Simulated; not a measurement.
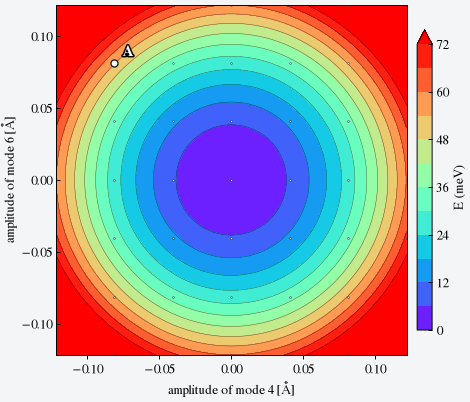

MgRh (Pm-3m, No. 221; 2 atoms in the cell). The energy is mapped over two normal modes frozen in (zone-centre modes of the 2-atom cell of this scan). Coordinates scanned: (1) amplitude of mode 4 (271 cm⁻¹), largest displacement; (2) amplitude of mode 6 (271 cm⁻¹), largest displacement. Nothing is relaxed (the cell and all other modes fixed). The grid has 7 × 7 points; 10 points were computed and 39 follow by symmetry. Points are written as (first, second). All energies are given in meV per cell relative to the lowest grid point. These are results of an electronic-structure code, DFT PBE, scalar-relativistic, plane waves, PAW, not measurements. Settings: cutoff 520 eV, k-mesh 14×14×14, gaussian smearing 0.15 eV, no spin polarisation.

The picture shows filled contours, dots at the grid points, one colour for all values above the top of the scale, the point A. Between grid points the surface is interpolated.

**Which way does the force act at A, and how strong is it?**

A, at (−0.081 Å, 0.081 Å), is not a stationary point. The computed force is 680 meV for each Å towards larger values of the first coordinate and 680 meV for each Å towards smaller values of the second coordinate.

Time and hardware: the run behind this (2 atoms in its input) needed 6.9 min on one thread of Arm Neoverse N1. Launch command: `dft run input.yaml --threads 1 --pin off --max-ram 2048MiB --backend cpu --events-out ev --progress --plain --runs-dir out`. The host was shared, so the time is rough. The program was a development build.
